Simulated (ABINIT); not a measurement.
# Quasiparticle gap of AlAs (F-43m) in ABINIT

Wanted: ground state, empty states, screening and self-energy for AlAs (F-43m).

Calculated with ABINIT 10.8.3; PBE and many-body steps on it, plane waves.

**What was measured.**

- Gap 3.018 eV: lowest direct gap at Gamma; earlier measurement quoted from literature, technique not stated; 300 K; bulk crystal (pure AlAs, literature value used as model input) (quoted in “Simultaneous Measurement of Mid-Infrared Refractive Indices in Thin-Film Heterostructures: Methodology and Results for GaAs/AlGaAs”, 2023, arxiv:2301.08293).

### Step 1. The structure

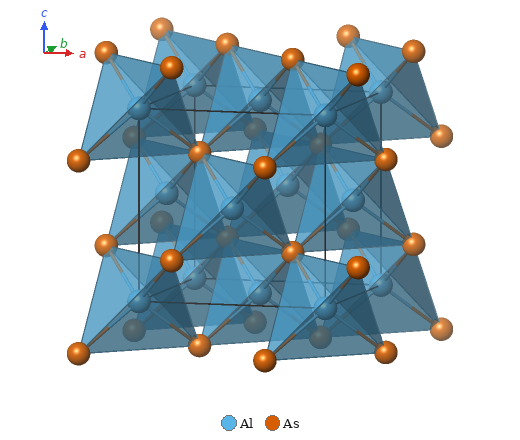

The cell as given, slightly off an axis (aluminium blue, arsenic orange). This picture shows the conventional cell, with its axes. Some periodic images of atoms are drawn too.

The cell and positions come from the Crystallography Open Database and are kept as given unless a step says otherwise.

### Step 2. Ground state

This step: ABINIT 10.8.3; DFT, PBE, plane waves, norm-conserving pseudopotentials.

The ground-state density comes first.

Input file run.abi:

```
acell 3*1.0 Angstrom
rprim 
  0.000000000000 2.830400000000 2.830400000000
  2.830400000000 0.000000000000 2.830400000000
  2.830400000000 2.830400000000 -0.000000000000
ntypat 2
znucl 13 33
natom 2
typat 1 2
xred 
  0.000000000000 0.000000000000 0.000000000000
  0.250000000000 0.250000000000 0.250000000000
pp_dirpath "pseudos"
pseudos "Al.upf, As.upf"
ecut 44
ngkpt 6 6 6
nshiftk 1
shiftk 0 0 0
kptopt 1
chksymbreak 0
nband 18
occopt 1
tolvrs 1e-10
nstep 60
prtwf 0
optforces 0
optstress 0
indata_prefix "in"
outdata_prefix "out"
tmpdata_prefix "tmp"
```

Command:

```
$ OMP_NUM_THREADS=1 mpirun -n 8 abinit run.abi > log
```

Numbers of over 12 decimals in the logs are rounded to 6 here.

The log of the run:

```text
.Version 10.8.3 of ABINIT. v10.8.2 released Aug 2026.

 Symmetries : space group F-4 3 m (#216); Bravais cF (face-center cubic)
================================================================================
 Values of the parameters that define the memory need of the present run
     intxc =       0    ionmov =       0      iscf =       7    lmnmax =       6
     lnmax =       6     mgfft =      48  mpssoang =       3    mqgrid =    3001
     natom =       2  nloc_mem =       1    nspden =       1   nspinor =       1
    nsppol =       1      nsym =      24    n1xccc =    2501    ntypat =       2
    occopt =       1   xclevel =       2
-    mband =          18        mffmem =           1         mkmem =           2
       mpw =        4285          nfft =      110592          nkpt =          16
================================================================================
  Rough estimation (10% accuracy) of disk space for files :
================================================================================

--------------------------------------------------------------------------------
------------- Echo of variables that govern the present computation ------------
--------------------------------------------------------------------------------
 -outvars: echo values of preprocessed input variables --------
            acell      1.8897261259E+00  1.8897261259E+00  1.8897261259E+00 Bohr

      chksymbreak           0
             ecut      4.40000000E+01 Hartree
-          fftalg         312

              ixc     -101130
              kpt      0.00000000E+00  0.00000000E+00  0.00000000E+00
                       1.66666667E-01  0.00000000E+00  0.00000000E+00
                       3.33333333E-01  0.00000000E+00  0.00000000E+00
                       5.00000000E-01  0.00000000E+00  0.00000000E+00
                       1.66666667E-01  1.66666667E-01  0.00000000E+00
                       3.33333333E-01  1.66666667E-01  0.00000000E+00
                       5.00000000E-01  1.66666667E-01  0.00000000E+00
                      -3.33333333E-01  1.66666667E-01  0.00000000E+00
                      -1.66666667E-01  1.66666667E-01  0.00000000E+00
   [... 5 further rows ...]
                      -3.33333333E-01  3.33333333E-01  1.66666667E-01
                      -3.33333333E-01  5.00000000E-01  1.66666667E-01
         kptrlatt        6    0    0      0    6    0      0    0    6
          kptrlen      4.53850618E+01
P           mkmem           2
            natom           2
            nband          18
            ngfft          48      48      48
             nkpt          16
            nstep          60
             nsym          24
           ntypat           2
              occ      2.000000  2.000000  2.000000  2.000000  2.000000  2.000000
                       2.000000  2.000000  2.000000  2.000000  2.000000  2.000000
                       2.000000  0.000000  0.000000  0.000000  0.000000  0.000000
        optforces           0
        optstress           0
            prtwf           0
            rprim      0.0000000000E+00  2.8304000000E+00  2.8304000000E+00
[...]
spgroup         216

           tolvrs      1.00000000E-10

             xred      0.0000000000E+00  0.0000000000E+00  0.0000000000E+00
[...]
znucl       13.00000   33.00000

================================================================================

 chkinp: Checking input parameters for consistency.

================================================================================
== DATASET  1 ==================================================================
-   mpi_nproc: 8, omp_nthreads: 1 (-1 if OMP is not activated)

--- !DatasetInfo
iteration_state: {dtset: 1, }
dimensions: {natom: 2, nkpt: 16, mband: 18, nsppol: 1, nspinor: 1, nspden: 1, mpw: 4285, }
cutoff_energies: {ecut:  44.0, pawecutdg:  -1.0, }
electrons: {nelect:   2.60000000E+01, charge:   0.00000000E+00, occopt:   1.00000000E+00, tsmear:   1.00000000E-02, }

 Real(R)+Recip(G) space primitive vectors, cartesian coordinates (Bohr,Bohr^-1):
 R(1)=  0.0000000  5.3486808  5.3486808  G(1)= -0.0934810  0.0934810  0.0934810
 R(2)=  5.3486808  0.0000000  5.3486808  G(2)=  0.0934810 -0.0934810  0.0934810
 R(3)=  5.3486808  5.3486808  0.0000000  G(3)=  0.0934810  0.0934810 -0.0934810
 Unit cell volume ucvol=  3.0603426E+02 bohr^3
 Angles (23,13,12)=  6.00000000E+01  6.00000000E+01  6.00000000E+01 degrees

 getcut: wavevector=  0.0000  0.0000  0.0000  ngfft=  48  48  48
         ecut(hartree)=     44.000   => boxcut(ratio)=   2.12514

--- Pseudopotential description ------------------------------------------------
- Al Generated using ONCVPSP code by D. R. Hamann
- 13.00000   3.00000  171031                  znucl, zion, pspdat
12 -101130 2 -1 1876                          pspcod,pspxc,lmax,lloc,mmax
     nproj     2     2     2
  pspatm : epsatm=    4.08140545
         --- l  ekb(1:nproj) -->
[...]
pspatm: atomic psp has been read  and splines computed

- As Generated using ONCVPSP code by D. R. Hamann
- 33.00000  23.00000  171031                  znucl, zion, pspdat
12 -101130 2 -1 1358                          pspcod,pspxc,lmax,lloc,mmax
     nproj     2     2     2
  pspatm : epsatm=   24.77333152
         --- l  ekb(1:nproj) -->
[...]
2  -10.105298   -4.355719
 pspatm: atomic psp has been read  and splines computed

   7.50223161E+02                                ecore*ucvol(ha*bohr**3)
--------------------------------------------------------------------------------

_setup2: Arith. and geom. avg. npw (full set) are    4268.069    4268.053

================================================================================

--- !BeginCycle
iteration_state: {dtset: 1, }
solver: {iscf: 7, nstep: 60, nline: 4, wfoptalg: 0, }
tolerances: {tolvrs: 1.00E-10, }

     iter   Etot(hartree)      deltaE(h)  residm     vres2
 ETOT  1  -305.83792721501    -3.058E+02 1.781E+00 1.091E+02
 ETOT  2  -307.54063345105    -1.703E+00 3.846E-02 4.777E+02
 ETOT  3  -307.58820697010    -4.757E-02 4.514E-03 1.198E+02
 ETOT  4  -307.60267746500    -1.447E-02 1.983E-03 7.179E-01
 ETOT  5  -307.60278660411    -1.091E-04 4.623E-04 1.376E-01
 ETOT  6  -307.60279977129    -1.317E-05 2.051E-04 3.428E-03
 ETOT  7  -307.60280014117    -3.699E-07 3.074E-04 2.423E-05
 ETOT  8  -307.60280014182    -6.483E-10 1.383E-04 1.331E-06
 ETOT  9  -307.60280014193    -1.095E-10 4.750E-04 1.362E-08
 ETOT 10  -307.60280014195    -1.751E-11 2.105E-04 4.006E-10
 ETOT 11  -307.60280014190     5.281E-11 5.717E-04 1.416E-11

 At SCF step   11       vres2   =  1.42E-11 < tolvrs=  1.00E-10 =>converged.

--- !ResultsGS
iteration_state: {dtset: 1, }
comment   : Summary of ground state results
lattice_vectors:
- [  0.0000000,   5.3486808,   5.3486808, ]
- [  5.3486808,   0.0000000,   5.3486808, ]
- [  5.3486808,   5.3486808,  -0.0000000, ]
lattice_lengths: [   7.56418,    7.56418,    7.56418, ]
lattice_angles: [ 60.000,  60.000,  60.000, ] # degrees, (23, 13, 12)
lattice_volume:   3.0603426E+02
convergence: {deltae:  5.281E-11, res2:  1.416E-11, residm:  5.717E-04, diffor:  0.000E+00, }
etotal    :  -3.07602800E+02
entropy   :   0.00000000E+00
fermie    :   1.62937956E-01
cartesian_stress_tensor: null
pressure_GPa: null
xred      :
- [  0.0000E+00,   0.0000E+00,   0.0000E+00, Al]
- [  2.5000E-01,   2.5000E-01,   2.5000E-01, As]
cartesian_forces: null
force_length_stats: {min: null, max: null, mean: null, }

 Integrated electronic density in atomic spheres:
 ------------------------------------------------
 Atom  Sphere_radius  Integrated_density
    1        2.00000          0.89324871
    2        2.00000         20.42847242
================================================================================

 ----iterations are completed or convergence reached----

 Mean square residual over all n,k,spin=   19.976E-07; max=  57.169E-05
 reduced coordinates (array xred) for    2 atoms
       0.000000000000      0.000000000000      0.000000000000
       0.250000000000      0.250000000000      0.250000000000
 rms dE/dt=  0.0000E+00; max dE/dt=  0.0000E+00; dE/dt below (all hartree)
    1       0.000000000000      0.000000000000      0.000000000000
    2       0.000000000000      0.000000000000      0.000000000000

 cartesian coordinates (angstrom) at end:
    1      0.000000     0.000000     0.000000
    2      1.415200     1.415200     1.415200
 length scales=  1.889726125908  1.889726125908  1.889726125908 bohr
              =  1.000000000000  1.000000000000  1.000000000000 angstroms
 prteigrs : about to open file out_EIG
 Fermi (or HOMO) energy (hartree) =   0.16294   Average Vxc (hartree)=  -0.34175
 Eigenvalues (hartree) for nkpt=  16  k points:
 kpt#   1, nband= 18, wtk=  0.00463, kpt=  0.0000  0.0000  0.0000 (reduced coord)
  -6.60227   -4.52014   -4.52014   -4.52014   -1.10161   -1.10161   -1.10161   -1.10116
  -1.10116   -0.27342    0.16294    0.16294    0.16294    0.23806    0.32071    0.32071
   0.32071    0.49221
 prteigrs : prtvol=0 or 1, do not print more k-points.

--- !EnergyTerms
iteration_state     : {dtset: 1, }
comment             : Components of total free energy in Hartree
kinetic             :  1.37119837832261E+02
hartree             :  1.42563149355411E+02
xc                  : -2.87496217684736E+01
Ewald energy        : -1.20465356001332E+02
psp_core            :  2.45143523140035E+00
local_psp           : -3.63462351889630E+02
non_local_psp       : -7.70598929015318E+01
total_energy        : -3.07602800141896E+02
total_energy_eV     : -8.37029860500644E+03
band_energy         : -5.14080203324395E+01

== END DATASET(S) ==============================================================
================================================================================

 -outvars: echo values of variables after computation  --------
           etotal     -3.0760280014E+02
            nband          18
             nkpt          16
          spgroup         216
 [... the other variables as echoed above ...]

 Calculation completed.
```

It took 8.9 s on 8 MPI ranks of Arm Neoverse V1, shared host; peak memory 0.65 GiB.

This step gave:

* total energy: -8370.2986 eV
* gap: 1.436 eV
* k of the valence top: 0, 0, 0
* k of the conduction bottom: 0.5, 0.5, 0
* least direct gap: 2.044 eV

The gap is indirect, with the least direct gap 0.61 eV higher.

### Step 3. Bands along the symmetry lines

Levels along a band path, at the cheap level, show where the edges lie and whether the meshes to come will hold them.

Input file run.abi:

```
acell 3*1.0 Angstrom
rprim 
  0.000000000000 2.830400000000 2.830400000000
  2.830400000000 0.000000000000 2.830400000000
  2.830400000000 2.830400000000 -0.000000000000
ntypat 2
znucl 13 33
natom 2
typat 1 2
xred 
  0.000000000000 0.000000000000 0.000000000000
  0.250000000000 0.250000000000 0.250000000000
pp_dirpath "pseudos"
pseudos "Al.upf, As.upf"
ecut 44
iscf -2
irdden 1
kptopt 0
nkpt 50
kpt 
  0.00000000 0.00000000 0.00000000
  -0.06250000 -0.06250000 0.00000000
  -0.12500000 -0.12500000 0.00000000
  -0.18750000 -0.18750000 0.00000000
  -0.25000000 -0.25000000 0.00000000
  -0.31250000 -0.31250000 0.00000000
  -0.37500000 -0.37500000 0.00000000
  -0.43750000 -0.43750000 0.00000000
  -0.50000000 -0.50000000 0.00000000
  -0.48437500 -0.48437500 0.03125000
  -0.46875000 -0.46875000 0.06250000
  -0.45312500 -0.45312500 0.09375000
  -0.43750000 -0.43750000 0.12500000
  -0.42187500 -0.42187500 0.15625000
  -0.40625000 -0.40625000 0.18750000
  -0.39062500 -0.39062500 0.21875000
  -0.37500000 -0.37500000 0.25000000
  -0.37500000 0.00000000 0.37500000
  -0.32812500 0.00000000 0.32812500
  -0.28125000 0.00000000 0.28125000
  -0.23437500 0.00000000 0.23437500
  -0.18750000 0.00000000 0.18750000
  -0.14062500 0.00000000 0.14062500
  -0.09375000 0.00000000 0.09375000
  -0.04687500 0.00000000 0.04687500
  0.00000000 0.00000000 0.00000000
  0.00000000 0.00000000 0.06250000
  0.00000000 0.00000000 0.12500000
  0.00000000 0.00000000 0.18750000
  0.00000000 0.00000000 0.25000000
  0.00000000 0.00000000 0.31250000
  0.00000000 0.00000000 0.37500000
  0.00000000 0.00000000 0.43750000
  -0.00000000 -0.00000000 0.50000000
  -0.06250000 -0.03125000 0.46875000
  -0.12500000 -0.06250000 0.43750000
  -0.18750000 -0.09375000 0.40625000
  -0.25000000 -0.12500000 0.37500000
  -0.31250000 -0.15625000 0.34375000
  -0.37500000 -0.18750000 0.31250000
  -0.43750000 -0.21875000 0.28125000
  -0.50000000 -0.25000000 0.25000000
  -0.50000000 -0.28125000 0.21875000
  -0.50000000 -0.31250000 0.18750000
  -0.50000000 -0.34375000 0.15625000
  -0.50000000 -0.37500000 0.12500000
  -0.50000000 -0.40625000 0.09375000
  -0.50000000 -0.43750000 0.06250000
  -0.50000000 -0.46875000 0.03125000
  -0.50000000 -0.50000000 0.00000000
istwfk *1
nband 23
nbdbuf 5
tolwfr 1e-07
nstep 50
prtwf 0
prtvol 0
indata_prefix "in"
outdata_prefix "out"
tmpdata_prefix "tmp"
```

The log of the run:

```text
.Version 10.8.3 of ABINIT. v10.8.2 released Aug 2026.

 Symmetries : space group F-4 3 m (#216); Bravais cF (face-center cubic)
[... echo of the input left out ...]
== DATASET  1 ==================================================================
-   mpi_nproc: 8, omp_nthreads: 1 (-1 if OMP is not activated)

--- !DatasetInfo
iteration_state: {dtset: 1, }
dimensions: {natom: 2, nkpt: 50, mband: 23, nsppol: 1, nspinor: 1, nspden: 1, mpw: 4314, }
cutoff_energies: {ecut:  44.0, pawecutdg:  -1.0, }
electrons: {nelect:   2.60000000E+01, charge:   0.00000000E+00, occopt:   1.00000000E+00, tsmear:   1.00000000E-02, }

 Real(R)+Recip(G) space primitive vectors, cartesian coordinates (Bohr,Bohr^-1):
 R(1)=  0.0000000  5.3486808  5.3486808  G(1)= -0.0934810  0.0934810  0.0934810
 R(2)=  5.3486808  0.0000000  5.3486808  G(2)=  0.0934810 -0.0934810  0.0934810
 R(3)=  5.3486808  5.3486808  0.0000000  G(3)=  0.0934810  0.0934810 -0.0934810
 Unit cell volume ucvol=  3.0603426E+02 bohr^3
 Angles (23,13,12)=  6.00000000E+01  6.00000000E+01  6.00000000E+01 degrees

 getcut: wavevector=  0.0000  0.0000  0.0000  ngfft=  48  48  48
         ecut(hartree)=     44.000   => boxcut(ratio)=   2.12514

--- Pseudopotential description ------------------------------------------------
- Al Generated using ONCVPSP code by D. R. Hamann
- 13.00000   3.00000  171031                  znucl, zion, pspdat
12 -101130 2 -1 1876                          pspcod,pspxc,lmax,lloc,mmax
     nproj     2     2     2
  pspatm : epsatm=    4.08140545
         --- l  ekb(1:nproj) -->
             0    5.126667    0.728291
             1    7.287548    0.832437
             2   -2.770497   -0.637722
 pspatm: atomic psp has been read  and splines computed

- As Generated using ONCVPSP code by D. R. Hamann
- 33.00000  23.00000  171031                  znucl, zion, pspdat
12 -101130 2 -1 1358                          pspcod,pspxc,lmax,lloc,mmax
     nproj     2     2     2
  pspatm : epsatm=   24.77333152
         --- l  ekb(1:nproj) -->
[...]
pspatm: atomic psp has been read  and splines computed

--------------------------------------------------------------------------------

================================================================================
 prteigrs : about to open file out_EIG
 Non-SCF case, kpt    1 (  0.00000  0.00000  0.00000), residuals and eigenvalues=
  2.81E-08  2.56E-08  7.44E-08  4.12E-08  2.25E-08  8.08E-08  3.62E-08  3.22E-08
  5.32E-08  2.05E-08  2.27E-08  1.56E-08  6.12E-08  9.58E-08  9.69E-08  1.74E-08
  5.88E-08  4.93E-08  1.77E-08  4.31E-08  7.20E-08  1.68E-08  2.69E-08
 -6.6023E+00 -4.5201E+00 -4.5201E+00 -4.5201E+00 -1.1016E+00 -1.1016E+00
 -1.1016E+00 -1.1012E+00 -1.1012E+00 -2.7342E-01  1.6294E-01  1.6294E-01
  1.6294E-01  2.3806E-01  3.2071E-01  3.2071E-01  3.2071E-01  4.8937E-01
  4.9545E-01  4.9545E-01  5.8387E-01  5.8387E-01  5.8387E-01
[...]
5.0560E-01  5.2967E-01  6.0155E-01  6.0155E-01  6.2296E-01
[...]
Non-SCF case, kpt   49 ( -0.50000 -0.46875  0.03125), residuals and eigenvalues=
[...]
6.2461E-01  6.2488E-01  6.6060E-01  6.6210E-01  6.8169E-01
 Non-SCF case, kpt   50 ( -0.50000 -0.50000  0.00000), residuals and eigenvalues=
[...]
-1.1015E+00 -1.1012E+00 -1.1011E+00 -2.0124E-01 -3.6473E-02  8.3068E-02
  8.3068E-02  2.1570E-01  2.4749E-01  5.4237E-01  5.4237E-01  5.9532E-01
  6.2845E-01  6.2845E-01  6.4290E-01  6.5656E-01  6.7483E-01

--- !ResultsGS
iteration_state: {dtset: 1, }
comment   : Summary of ground state results
lattice_vectors:
- [  0.0000000,   5.3486808,   5.3486808, ]
- [  5.3486808,   0.0000000,   5.3486808, ]
- [  5.3486808,   5.3486808,  -0.0000000, ]
lattice_lengths: [   7.56418,    7.56418,    7.56418, ]
lattice_angles: [ 60.000,  60.000,  60.000, ] # degrees, (23, 13, 12)
lattice_volume:   3.0603426E+02
convergence: {deltae:  0.000E+00, res2:  0.000E+00, residm:  9.969E-08, diffor:  0.000E+00, }
etotal    :  -3.07602800E+02
entropy   :   0.00000000E+00
fermie    :   1.62937956E-01
cartesian_stress_tensor: null
pressure_GPa: null
xred      :
- [  0.0000E+00,   0.0000E+00,   0.0000E+00, Al]
- [  2.5000E-01,   2.5000E-01,   2.5000E-01, As]
cartesian_forces: null
force_length_stats: {min: null, max: null, mean: null, }

 Integrated electronic density in atomic spheres:
 ------------------------------------------------
 Atom  Sphere_radius  Integrated_density
[...]
================================================================================

 ----iterations are completed or convergence reached----

 Mean square residual over all n,k,spin=   48.931E-09; max=  99.692E-09
 reduced coordinates (array xred) for    2 atoms
       0.000000000000      0.000000000000      0.000000000000
       0.250000000000      0.250000000000      0.250000000000

 cartesian coordinates (angstrom) at end:
    1      0.000000     0.000000     0.000000
    2      1.415200     1.415200     1.415200
 length scales=  1.889726125908  1.889726125908  1.889726125908 bohr
              =  1.000000000000  1.000000000000  1.000000000000 angstroms
 prteigrs : about to open file out_EIG
 Eigenvalues (hartree) for nkpt=  50  k points:
 kpt#   1, nband= 23, wtk=  1.00000, kpt=  0.0000  0.0000  0.0000 (reduced coord)
[...]
kpt#   2, nband= 23, wtk=  1.00000, kpt= -0.0625 -0.0625  0.0000 (reduced coord)
[...]
kpt#   3, nband= 23, wtk=  1.00000, kpt= -0.1250 -0.1250  0.0000 (reduced coord)
[...]
kpt#  49, nband= 23, wtk=  1.00000, kpt= -0.5000 -0.4687  0.0313 (reduced coord)
[...]
0.54137    0.58280    0.62461    0.62488    0.66060    0.66210    0.68169
 kpt#  50, nband= 23, wtk=  1.00000, kpt= -0.5000 -0.5000  0.0000 (reduced coord)
  -6.60227   -4.52014   -4.52014   -4.52014   -1.10162   -1.10152   -1.10152   -1.10122
  -1.10114   -0.20124   -0.03647    0.08307    0.08307    0.21570    0.24749    0.54237
   0.54237    0.59532    0.62845    0.62845    0.64290    0.65656    0.67483

== END DATASET(S) ==============================================================
================================================================================

 -outvars: echo values of variables after computation  --------
            nband          23
             nkpt          50
          spgroup         216
 [... the other variables as echoed above ...]

 Calculation completed.
```

It took 12 s on 8 MPI ranks; peak memory 0.58 GiB.

Numbers from this step:

```yaml
gap: 1.436 eV
k_of_the_valence_top: 0, 0, 0
k_of_the_conduction_bottom: -0.5, -0.5, 0
least_direct_gap: 2.044 eV
```

The gap is 1.436 eV, as in the run before at this level.

The electronic bands at the labelled points (eV, zero at the top of the highest filled band):

```tsv
point	band 10	band 11	band 12	band 13	band 14	band 15	band 16	band 17
Γ	-11.87	0.00	0.00	0.00	2.04	4.29	4.29	4.29
X	-9.91	-5.43	-2.17	-2.17	1.44	2.30	10.32	10.32
U	-9.94	-5.17	-3.41	-1.80	2.24	4.98	8.18	8.33
jump to K	-9.94	-5.17	-3.41	-1.80	2.24	4.98	8.18	8.33
Γ	-11.87	0.00	0.00	0.00	2.04	4.29	4.29	4.29
L	-10.46	-5.57	-0.83	-0.83	2.14	4.69	4.69	7.76
W	-9.88	-5.08	-3.18	-2.82	4.33	5.65	5.71	6.07
X	-9.91	-5.43	-2.17	-2.17	1.44	2.30	10.32	10.32
```

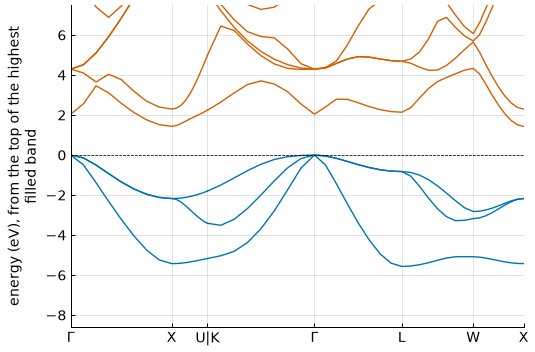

Electronic bands along the path; lines of filled and empty bands in two colours.

(Part 1 of 2 ends here.)

[Paths, hosts, dates, memory and timing lines, banners, echoed tables and standing remarks are left out of the program output.]

[Logs are printed without paths, hosts, clocks, repeated set-up lines and the standing remarks that a program may print on its own settings, such as how far it seeks lower states.]

[Runs of the session that timed out or met a known fault of the program may be left out.]

[Hosts, paths, dates, database ids (printed as entryN), source tags and the programs' standing remarks are cut or masked in the printed files.]

[G0W0 gaps are taken among the corrected bands and points alone; a level outside them can change the order at an edge.]

[Where the unnamed code stands beside ABINIT at settings called matched, ABINIT's density can come from a denser mesh and the files from another edition; pairs whose starting gaps differed by over 0.03 eV were left out, so agreement reads better than it is.]
